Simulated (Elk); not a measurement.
## NaF (Villiaumite): optical spectra by all-electron TDDFT kernels and BSE

Wanted: ε₂ and ε(0) of NaF (Villiaumite) at five levels, with cost.

Main program and level: Elk 11.2.3 (patched build); PBE with a scissors shift, linear response and BSE, all-electron APW+lo.

### 1. Starting point

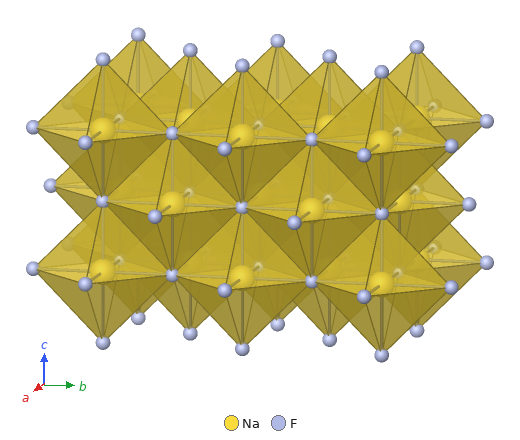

The cell as given, slightly off an axis (sodium yellow, fluorine light blue). 1×2×1 cells are drawn. This picture shows the conventional cell, with its axes. Some periodic images of atoms are drawn too.

The cell and positions come from the Crystallography Open Database and are kept as given unless a step says otherwise.

### 2. Ground state

The input, elk.in:

```
tasks
  0

xctype
  20

rgkmax
  8.5

gmaxvr
  18.0

lmaxapw
  10

lmaxo
  8

nxlo
  2

lorbcnd
  .true.

autolinengy
  .true.

tshift
  .false.

ngridk
  8 8 8

swidth
  0.0005

maxscl
  80

sppath
  './'

avec
  -0.0000000000 4.3841646091 4.3841646091
  4.3841646091 -0.0000000000 4.3841646091
  4.3841646091 4.3841646091 -0.0000000000

atoms
  2
  'Na.in'
  1
  0.0000000000 0.0000000000 0.0000000000
  'F.in'
  1
  0.5000000000 0.5000000000 0.5000000000
```

Run with:

```sh
OMP_NUM_THREADS=4 elk > log
```

Numbers of over 12 decimals in the logs are rounded to 6 here.

Output:

```text
┌─────────────────────────┐
│ Elk code version 11.2.3 │
└─────────────────────────┘

All units are atomic (Hartree, Bohr, etc.)

┌─────────────────────────────────────────────────┐
│ Ground-state run starting from atomic densities │
└─────────────────────────────────────────────────┘

Lattice vectors :
  -0.000000000       4.384164609       4.384164609
   4.384164609      -0.000000000       4.384164609
   4.384164609       4.384164609      -0.000000000

Reciprocal lattice vectors :
 -0.7165772579      0.7165772579      0.7165772579
  0.7165772579     -0.7165772579      0.7165772579
  0.7165772579      0.7165772579     -0.7165772579

Unit cell volume      :    168.5351731
Brillouin zone volume :    1.471800864

Muffin-tin inner radius fraction :   0.1000000000E-01

Nuclei treated as point charges

Species : 1 (Na)
 parameters loaded from : Na.in
 name : sodium
 nuclear charge    :   -11.00000000
 electronic charge :    11.00000000
 atomic mass :    41907.78703
 muffin-tin radius :    2.200000000
 number of radial points in muffin-tin :    793
 inner part over the whole radius :   0.9883648912E-02
 number on inner part of muffin-tin    :    551
 approximate nuclear radius :   0.5574345702E-04
 number of mesh points to nuclear radius :    238
 atomic positions (lattice), magnetic fields (Cartesian) :
  1 :   0.00000000  0.00000000  0.00000000    0.00000000  0.00000000  0.00000000

Species : 2 (F)
 parameters loaded from : F.in
 name : fluorine
 nuclear charge    :   -9.000000000
 electronic charge :    9.000000000
 atomic mass :    34631.97045
 muffin-tin radius :    2.000000000
 number of radial points in muffin-tin :    593
 inner part over the whole radius :   0.9949055222E-02
 number on inner part of muffin-tin    :    410
 approximate nuclear radius :   0.5278478738E-04
 number of mesh points to nuclear radius :    175
 atomic positions (lattice), magnetic fields (Cartesian) :
  1 :   0.50000000  0.50000000  0.50000000    0.00000000  0.00000000  0.00000000

Total number of atoms per unit cell :    2
Total muffin-tin volume :    78.11255974
 ratio of muffin-tin to unit cell volume :   0.4634792744

Spin treatment :
 spin-unpolarised

Number of Bravais lattice symmetries :   48
Number of crystal symmetries         :   48
Crystal has inversion symmetry
Real symmetric eigensolver will be used

k-point grid :      8     8     8
k-point offset :    0.000000000       0.000000000       0.000000000
k-point set is reduced with full crystal symmetry group
Total number of k-points :       29

Muffin-tin radius times maximum |G+k| :    8.500000000
 using average radius
Maximum |G+k| for APW functions       :    4.047619048
Maximum (1/2)|G+k|²                   :    8.191609977
Maximum |G| for potential and density :    18.00000000
Constant for pseudocharge density :   10
 order of it for each species :   17  17
[...]
│ Loop number : 1 │
└─────────────────┘

Energies :
 Fermi                       :    -0.250812
 sum of occupied eigenvalues :     -136.22958394502
 electron kinetic            :      264.11516613153
 core electron kinetic       :      187.35856787517
 Coulomb                     :     -501.54768833883
 Coulomb potential           :     -364.41174623202
 nuclear-nuclear             :     -65.115555183777
 electron-nuclear            :     -510.77969588771
 Hartree                     :      74.347562732663
 Madelung                    :     -319.34181522282
 xc potential                :     -35.933003844535
 exchange                    :     -24.387870108517
 correlation                 :    -0.706485
 electron entropic           :    -0.10609789287154E-11
 total energy                :     -262.52687763587

Difference between fixed linearisation and Fermi energies (dlefe) :  -0.2669989557E-01

Density of states at Fermi energy :   0.2000045819E-06
 (states/Hartree/unit cell)

Estimated indirect band gap :   0.2972429393
 from k-point 1 to k-point 1
Estimated direct band gap   :   0.2972429393
 at k-point 1

Charges :
 core                        :    4.000000000
 valence                     :    16.00000000
 interstitial                :   0.7284939707
 muffin-tins (core leakage)
  species : 1 (Na)
   atom 1                    :    10.03715359     ( -0.9715865623E-07)
  species : 2 (F)
   atom 1                    :    9.234352443     ( -0.2954246976E-06)
 total in muffin-tins        :    19.27150603
 total calculated charge     :    19.99995046
 total charge                :    20.00000000
 error                       :   0.4953991478E-04

[... loops left out ...]

┌──────────────────┐
│ Loop number : 15 │
└──────────────────┘

Energies :
 Fermi                       :    -0.76063903542570E-01
 sum of occupied eigenvalues :     -133.96293520282
 electron kinetic            :      262.45838162004
 core electron kinetic       :      187.29263531763
 Coulomb                     :     -500.04571134911
 Coulomb potential           :     -364.39717769696
 nuclear-nuclear             :     -65.115555183777
 electron-nuclear            :     -507.74032733056
 Hartree                     :      72.810171165233
 Madelung                    :     -317.84712250063
 xc potential                :     -32.024139125904
 exchange                    :     -24.153638125230
 correlation                 :    -0.704316
 electron entropic           :    -0.10370707521210E-11
 total energy                :     -262.44528389894

Difference between fixed linearisation and Fermi energies (dlefe) :  -0.3244244256E-01

Density of states at Fermi energy :   0.2000024311E-06
 (states/Hartree/unit cell)

Estimated indirect band gap :   0.2308262584
 from k-point 1 to k-point 1
Estimated direct band gap   :   0.2308262584
 at k-point 1

Charges :
 core                        :    4.000000000
 valence                     :    16.00000000
 interstitial                :   0.8714649151
 muffin-tins (core leakage)
  species : 1 (Na)
   atom 1                    :    10.08791804     ( -0.9715866023E-07)
  species : 2 (F)
   atom 1                    :    9.040617047     ( -0.2954230567E-06)
 total in muffin-tins        :    19.12853508
 total calculated charge     :    19.99995026
 total charge                :    20.00000000
 error                       :   0.4973623260E-04

┌──────────────────────────────┐
│ Self-consistent loop stopped │
└──────────────────────────────┘

Wrote STATE.OUT
```

Wall time 8.7 s (4 threads of Arm Neoverse V1, shared host); peak memory 0.12 GiB.

Gap 6.28 eV, least direct gap 6.28 eV on this mesh.

### 3. TB09 potential

elk.in, as its differences from that of step 2:

```diff
@@ -4,3 +4,3 @@
 xctype
-  20
+  100 208 12
 
@@ -18,9 +18,3 @@
 
-nxlo
-  2
-
 lorbcnd
-  .true.
-
-autolinengy
   .true.
@@ -37,3 +31,15 @@
 maxscl
-  80
+  200
+
+mixtype
+  1
+
+epspot
+  1.e-5
+
+epsengy
+  1.0
+
+beta0
+  0.05
```

Run with:

```sh
OMP_NUM_THREADS=4 elk > log
```

Output:

```text
┌─────────────────────────┐
│ Elk code version 11.2.3 │
└─────────────────────────┘

All units are atomic (Hartree, Bohr, etc.)

┌─────────────────────────────────────────────────┐
│ Ground-state run starting from atomic densities │
└─────────────────────────────────────────────────┘

Lattice vectors :
  -0.000000000       4.384164609       4.384164609
   4.384164609      -0.000000000       4.384164609
   4.384164609       4.384164609      -0.000000000

Reciprocal lattice vectors :
 -0.7165772579      0.7165772579      0.7165772579
[...]
valence                     :    16.00000000
 interstitial                :   0.6282785732
 muffin-tins (core leakage)
  species : 1 (Na)
   atom 1                    :    10.04965303     ( -0.9715865668E-07)
  species : 2 (F)
   atom 1                    :    9.322068401     ( -0.2954292921E-06)
 total in muffin-tins        :    19.37172143
 total calculated charge     :    19.99994371
 total charge                :    20.00000000
 error                       :   0.5629366675E-04

Tran-Blaha '09 constant c :    1.600244531

┌──────────────────────────────┐
│ Self-consistent loop stopped │
└──────────────────────────────┘

Wrote STATE.OUT
[key lines of the parts left out:]
total energy                :     -236.97005735543
```

The job ended after 50 s (4 threads; peak memory 0.13 GiB; 2.6 min of CPU time).

Gap 11.34 eV, least direct gap 11.34 eV on this mesh. The shift taken is 5.057 eV.

### 4. Shifted mesh for spectra

Spectra converge faster on a mesh shifted off the symmetry points, so the states are solved again there.

elk.in, as its differences from that of step 3:

```diff
@@ -4,3 +4,3 @@
 xctype
-  100 208 12
+  20
 
@@ -18,3 +18,9 @@
 
+nxlo
+  2
+
 lorbcnd
+  .true.
+
+autolinengy
   .true.
@@ -25,3 +31,3 @@
 ngridk
-  8 8 8
+  4 4 4
 
@@ -31,15 +37,9 @@
 maxscl
-  200
+  80
 
-mixtype
-  1
+vkloff
+  0.05 0.15 0.25
 
-epspot
-  1.e-5
-
-epsengy
-  1.0
-
-beta0
-  0.05
+nempty
+  10
```

Run with:

```sh
OMP_NUM_THREADS=4 elk > log
```

Output:

```text
┌─────────────────────────┐
│ Elk code version 11.2.3 │
└─────────────────────────┘

All units are atomic (Hartree, Bohr, etc.)

┌─────────────────────────────────────────────────┐
│ Ground-state run starting from atomic densities │
└─────────────────────────────────────────────────┘

Lattice vectors :
  -0.000000000       4.384164609       4.384164609
   4.384164609      -0.000000000       4.384164609
   4.384164609       4.384164609      -0.000000000

Reciprocal lattice vectors :
 -0.7165772579      0.7165772579      0.7165772579
[...]
Charges :
 core                        :    4.000000000
 valence                     :    16.00000000
 interstitial                :   0.8714123634
 muffin-tins (core leakage)
  species : 1 (Na)
   atom 1                    :    10.08790171     ( -0.9715865446E-07)
  species : 2 (F)
   atom 1                    :    9.040685922     ( -0.2954231113E-06)
 total in muffin-tins        :    19.12858764
 total calculated charge     :    19.99995144
 total charge                :    20.00000000
 error                       :   0.4856382628E-04

┌──────────────────────────────┐
│ Self-consistent loop stopped │
└──────────────────────────────┘

Wrote STATE.OUT
[key lines of the parts left out:]
total energy                :     -262.44527435022
```

Run time: 15 s. Hardware: 4 threads; peak memory 0.13 GiB; 54 s of CPU time.

Gap 6.40 eV, least direct gap 6.40 eV on this mesh.

### 5. Independent particles

The simplest spectrum: a sum over transitions, no local fields.

elk.in, as its differences from that of step 4:

```diff
@@ -1,3 +1,4 @@
 tasks
-  0
+  120
+  121
 
@@ -33,8 +34,2 @@
 
-swidth
-  0.0005
-
-maxscl
-  80
-
 vkloff
@@ -44,2 +39,20 @@
   10
+
+swidth
+  0.00551
+
+scissor
+  0.18584
+
+gmaxrf
+  2.5
+
+wplot
+  406 100 0
+  0.0 0.7474
+
+optcomp
+  1 1
+  2 2
+  3 3
```

Run with:

```sh
OMP_NUM_THREADS=4 elk > log
```

Output:

```text
┌─────────────────────────────────┐
│ Elk code version 11.2.3 started │
└─────────────────────────────────┘

Info(readinput): the functional depends on the density's gradient
 muffin-tin radial points multiplied by    2.00000
 (not where nrmtscf is given)

┌────────────────────┐
│ Current task : 120 │
└────────────────────┘

Info(genpmat): 1 of 64 k-points
Info(genpmat): 2 of 64 k-points
[... further progress lines ...]

Info(writepmat):
 momentum matrix elements written to file PMAT.OUT

┌────────────────────┐
│ Current task : 121 │
└────────────────────┘
Info(dielectric): 1 of 64 k-points
Info(dielectric): 2 of 64 k-points
[... further progress lines ...]

Info(dielectric):
 dielectric tensor written to EPSILON_ij.OUT
 optical conductivity written to SIGMA_ij.OUT
 for components
  i = 1, j = 1
  i = 2, j = 2
  i = 3, j = 3

┌──────────────────┐
│ Elk code stopped │
└──────────────────┘
```

Run time: 1.1 s. Hardware: 4 threads; peak memory 0.09 GiB.

ε(0) = 1.65, tallest peak 2.22 at 18.78 eV.

### 6. RPA with local fields

Local fields come in through the Hartree kernel.

elk.in, as its differences from that of step 5:

```diff
@@ -1,4 +1,3 @@
 tasks
-  120
-  121
+  320
 
@@ -47,3 +46,3 @@
 gmaxrf
-  2.5
+  1.5
 
@@ -57,2 +56,5 @@
   3 3
+
+fxctype
+  1
```

Run with:

```sh
OMP_NUM_THREADS=4 elk > log
```

Output:

```text
┌─────────────────────────────────┐
│ Elk code version 11.2.3 started │
└─────────────────────────────────┘

Info(readinput): the functional depends on the density's gradient
 muffin-tin radial points multiplied by    2.00000
 (not where nrmtscf is given)

┌────────────────────┐
│ Current task : 320 │
└────────────────────┘
Info(tddftlr): 1 of 64 k-points
Info(tddftlr): 2 of 64 k-points
[... further progress lines ...]

Info(tddftlr):
 Dielectric tensor written to EPSILON_TDDFT_ij.OUT
 Inverse written to EPSINV_TDDFT_ij.OUT
 Macroscopic part written to EPSM_TDDFT_ij.OUT
 for components
  i = 1, j = 1
  i = 2, j = 2
  i = 3, j = 3

 Faraday angle parameters Δδ and Δβ written to FARADAY.OUT
 MOKE Kerr angle written to KERR_TDDFT.OUT
 Magnetic linear dichroism (MLD) spectrum written to MLD.OUT

 Note that the q-vector is zero and therefore the head of the
 tensor is a 3 × 3 matrix and the wings are 3 × ngrf matrices

┌──────────────────┐
│ Elk code stopped │
└──────────────────┘
```

Elapsed: 2.7 s, on 4 threads; peak memory 0.09 GiB; 9.7 s of CPU time.

ε(0) = 1.60, tallest peak 1.77 at 18.84 eV.

### 7. Bootstrap kernel

The bootstrap kernel is long-ranged and tied to the screening, and can bind an exciton.

elk.in, as its differences from that of step 6:

```diff
@@ -58,3 +58,3 @@
 fxctype
-  1
+  210
```

Run with:

```sh
OMP_NUM_THREADS=4 elk > log
```

Output:

```text
┌─────────────────────────────────┐
│ Elk code version 11.2.3 started │
└─────────────────────────────────┘

Info(readinput): the functional depends on the density's gradient
 muffin-tin radial points multiplied by    2.00000
 (not where nrmtscf is given)

┌────────────────────┐
│ Current task : 320 │
└────────────────────┘
Info(tddftlr): 1 of 64 k-points
Info(tddftlr): 2 of 64 k-points
[... further progress lines ...]
Info(tddftlr): done 10 bootstrap iterations
 head of matrix v⁻¹⸍² f_xc v⁻¹⸍² :   0.4253698741
  multiplied by -4π gives α :   -5.345355486
[...]
Info(tddftlr): done 30 bootstrap iterations
 head of matrix v⁻¹⸍² f_xc v⁻¹⸍² :   0.4248627654
  multiplied by -4π gives α :   -5.338982971

Info(tddftlr):
 Dielectric tensor written to EPSILON_TDDFT_ij.OUT
 Inverse written to EPSINV_TDDFT_ij.OUT
 Macroscopic part written to EPSM_TDDFT_ij.OUT
 for components
  i = 1, j = 1
  i = 2, j = 2
  i = 3, j = 3

 Faraday angle parameters Δδ and Δβ written to FARADAY.OUT
 MOKE Kerr angle written to KERR_TDDFT.OUT
 Magnetic linear dichroism (MLD) spectrum written to MLD.OUT

 Note that the q-vector is zero and therefore the head of the
 tensor is a 3 × 3 matrix and the wings are 3 × ngrf matrices

┌──────────────────┐
│ Elk code stopped │
└──────────────────┘
```

Elapsed: 2.9 s, on 4 threads; peak memory 0.09 GiB; 9.9 s of CPU time.

ε(0) = 2.05, tallest peak 8.44 at 12.52 eV.

### 8. Adiabatic LDA kernel

A local kernel lacks the 1/q² term that binds excitons in a solid.

elk.in, as its differences from that of step 7:

```diff
@@ -58,3 +58,3 @@
 fxctype
-  210
+  3
```

Run with:

```sh
OMP_NUM_THREADS=4 elk > log
```

Output:

```text
┌─────────────────────────────────┐
│ Elk code version 11.2.3 started │
└─────────────────────────────────┘

Info(readinput): the functional depends on the density's gradient
 muffin-tin radial points multiplied by    2.00000
 (not where nrmtscf is given)

┌────────────────────┐
│ Current task : 320 │
└────────────────────┘
Info(tddftlr): 1 of 64 k-points
Info(tddftlr): 2 of 64 k-points
[... further progress lines ...]

Info(tddftlr):
 Dielectric tensor written to EPSILON_TDDFT_ij.OUT
 Inverse written to EPSINV_TDDFT_ij.OUT
 Macroscopic part written to EPSM_TDDFT_ij.OUT
 for components
  i = 1, j = 1
  i = 2, j = 2
  i = 3, j = 3

 Faraday angle parameters Δδ and Δβ written to FARADAY.OUT
 MOKE Kerr angle written to KERR_TDDFT.OUT
 Magnetic linear dichroism (MLD) spectrum written to MLD.OUT

 Note that the q-vector is zero and therefore the head of the
 tensor is a 3 × 3 matrix and the wings are 3 × ngrf matrices

┌──────────────────┐
│ Elk code stopped │
└──────────────────┘
```

Wall time 3.4 s (4 threads); peak memory 0.09 GiB.

ε(0) = 1.63, tallest peak 2.08 at 18.84 eV.

### 9. Inverse dielectric matrix

The static inverse dielectric matrix screens the electron-hole attraction in the next steps.

elk.in, as its differences from that of step 8:

```diff
@@ -1,3 +1,3 @@
 tasks
-  320
+  180
 
@@ -46,3 +46,3 @@
 gmaxrf
-  1.5
+  2.5
 
@@ -56,5 +56,2 @@
   3 3
-
-fxctype
-  3
```

Run with:

```sh
OMP_NUM_THREADS=4 elk > log
```

Output:

```text
┌─────────────────────────────────┐
│ Elk code version 11.2.3 started │
└─────────────────────────────────┘

Info(readinput): the functional depends on the density's gradient
 muffin-tin radial points multiplied by    2.00000
 (not where nrmtscf is given)

┌────────────────────┐
│ Current task : 180 │
└────────────────────┘

Info(epsinv): 1 of 8 q-points
Info(epsinv): 2 of 8 q-points
[... further progress lines ...]

Info(writeepsinv):
 inverse RPA dielectric function, ϵ⁻¹(G,G',q,w), written to EPSINV.OUT

┌──────────────────┐
│ Elk code stopped │
└──────────────────┘
```

Wall time 21 s (4 threads); peak memory 0.09 GiB.

### 10. BSE

Light makes an electron and a hole together. The Bethe-Salpeter equation adds their screened attraction and their exchange, in a window of bands around the gap.

elk.in, as its differences from that of step 9:

```diff
@@ -1,3 +1,5 @@
 tasks
-  180
+  185
+  186
+  187
 
@@ -57,2 +59,8 @@
 
+nvbse
+  3
+
+ncbse
+  3
+
 sppath
```

Run with:

```sh
OMP_NUM_THREADS=4 elk > log
```

Output:

```text
┌─────────────────────────────────┐
│ Elk code version 11.2.3 started │
└─────────────────────────────────┘

Info(readinput): the functional depends on the density's gradient
 muffin-tin radial points multiplied by    2.00000
 (not where nrmtscf is given)

┌────────────────────┐
│ Current task : 185 │
└────────────────────┘

Info(writehmlbse): setting up BSE Hamiltonian matrix
Info(hmlxbse): 1 of 64 k-points
Info(hmlxbse): 2 of 64 k-points
[... further progress lines ...]

Info(writehmlbse): BSE Hamiltonian matrix written to HMLBSE.OUT

┌────────────────────┐
│ Current task : 186 │
└────────────────────┘
Info(writeevbse): diagonalising the BSE Hamiltonian matrix

Info(writeevbse):
 BSE eigenvectors and eigenvalues written to EVBSE.OUT
 BSE eigenvalues written to EIGVAL_BSE.OUT

┌────────────────────┐
│ Current task : 187 │
└────────────────────┘

Info(dielectric_bse):
 dielectric tensor written to EPSILON_BSE_ij.OUT
 for components
  i = 1, j = 1
  i = 2, j = 2
  i = 3, j = 3

┌──────────────────┐
│ Elk code stopped │
└──────────────────┘
```

Wall time 22 s (4 threads); peak memory 0.11 GiB.

ε(0) = 1.57, tallest peak 5.41 at 9.07 eV; lowest state 9.073 eV.

The ε₂, BSE has structure finer than the step of the table below, so its rows give means over 1 eV, whole bins alone (the curve runs from 0 to 20.3 eV). Peaks (eV: height): 9.1: 5.41, 10.4: 2.22, 13.8: 1.68.

Broadening 0.15 eV; scissors 5.06 eV from TB09; shifted mesh; transition window only; mean of xx, yy and zz. Limits: finite bands, cutoff and mesh; coarse k mesh; exciton not shown settled in the k mesh. ε₂, BSE against photon energy; means over each step:

| photon energy (eV) | ε₂, BSE |
| --- | --- |
| 1 | 0.00131 |
| 2 | 0.00277 |
| 3 | 0.00461 |
| 4 | 0.00719 |
| 5 | 0.0113 |
| 6 | 0.0192 |
| 7 | 0.0395 |
| 8 | 0.147 |
| 9 | 2.14 |
| 10 | 0.885 |
| 11 | 0.609 |
| 12 | 0.338 |
| 13 | 1.01 |
| 14 | 1.28 |
| 15 | 1.09 |
| 16 | 0.863 |
| 17 | 0.576 |
| 18 | 0.609 |
| 19 | 0.650 |

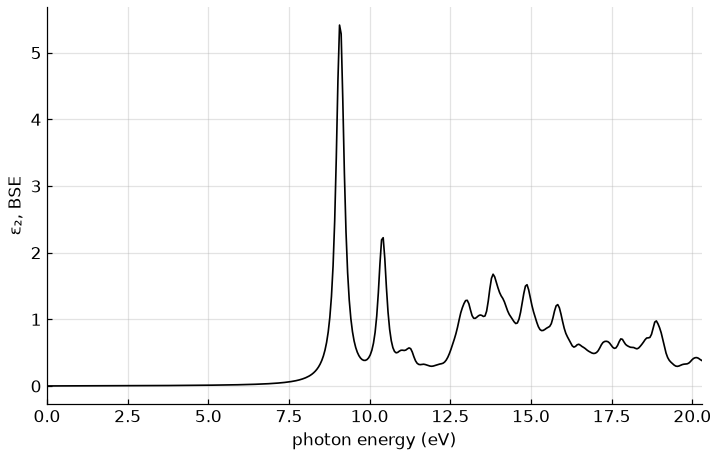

ε₂, BSE against photon energy.

(Part 1 of 2 ends here.)

[Paths, hosts, dates, memory and timing lines, banners, echoed tables and standing remarks are left out of the program output.]

[Logs are printed without paths, hosts, clocks, repeated set-up lines and the standing remarks that a program may print on its own settings, such as how far it seeks lower states.]

[Runs of the session that timed out or met a known fault of the program may be left out.]

[Hosts, paths, dates, database ids (printed as entryN), source tags and the programs' standing remarks are cut or masked in the printed files.]
